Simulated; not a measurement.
# What the image correction does: O_i in Al₂O₃

An O interstitial, placed in a void with 8 neighbours (O_i) in Al₂O₃ (R3̄c), in a supercell of 80 atoms. The total energies were computed with PBEsol. The same total energies are turned into formation energies twice: with the image charges screened by the host's static dielectric constant, and with no image correction.

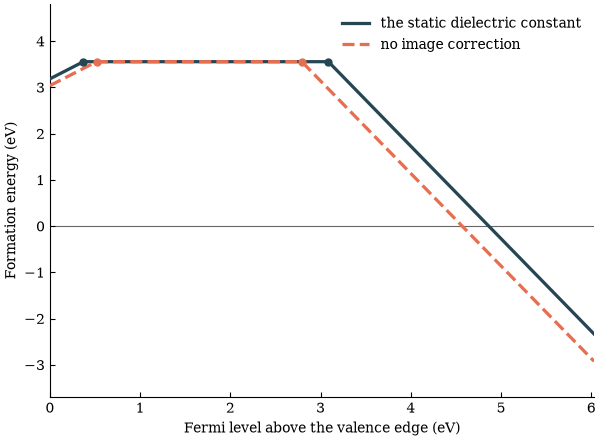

| charge state | static dielectric constant (eV) | no image correction (eV) | difference (eV) |
| --- | --- | --- | --- |
| +1 | 3.18 | 3.04 | −0.15 |
| 0 | 3.55 | 3.55 | 0.00 |
| −1 | 7.63 | 7.48 | −0.15 |
| −2 | 9.73 | 9.14 | −0.59 |

A very large dielectric constant was given, which removes the image correction; the state −2 shifts down by 0.59 eV, while the neutral one stays. ε(+1/0) moves from 0.37 to 0.52 eV above the valence edge. Energies are for the Fermi level at the valence edge, with pure elements as references.

Measured cost of this study's runs, whether or not they are used above, all on 8 threads of Arm Neoverse V2, shared host:

| run | level | formula | atoms | charge | k-mesh | cutoff | runs | wall time |
| --- | --- | --- | --- | --- | --- | --- | --- | --- |
| relaxation of atoms | PBEsol | Al32O49 | 81 | -2 to 0 | 1×1×1 | 420 eV | 2 | 58 s to 2.1 min each |
| relaxation of atoms | PBEsol, spin-polarised | Al32O49 | 81 | -2 to +1 | 1×1×1 | 420 eV | 4 | 51 s to 2.6 min each |
| relaxation of atoms and bands | PBEsol | Al2O3 | 10 | 0 | 2×2×2 | 420 eV | 1 | 2 s |
| SCF, from a saved state | PBEsol | Al32O49 | 81 | -2 to 0 | 2×2×2 | 420 eV | 6 | 29 to 41 s each |
| SCF and fields at the nuclei, from a saved state | PBEsol, spin-polarised | Al32O49 | 81 | -2 to +1 | 2×2×2 | 420 eV | 4 | 79 to 94 s each |
| SCF and bands | PBEsol | Al2O3 | 10 | 0 | 4×4×4 | 420 eV | 1 | 1.9 s |
| place-levels (post-processing) | PBEsol | Al32O49 | 81 | 0 | – | – | 1 | 0.63 s |
| place-levels (post-processing) (altered settings) | PBEsol | Al32O49 | 81 | 0 | – | – | 1 | 0.6 s |

Each time is that of one step. Some steps read the files of earlier runs, which need not all be listed here.
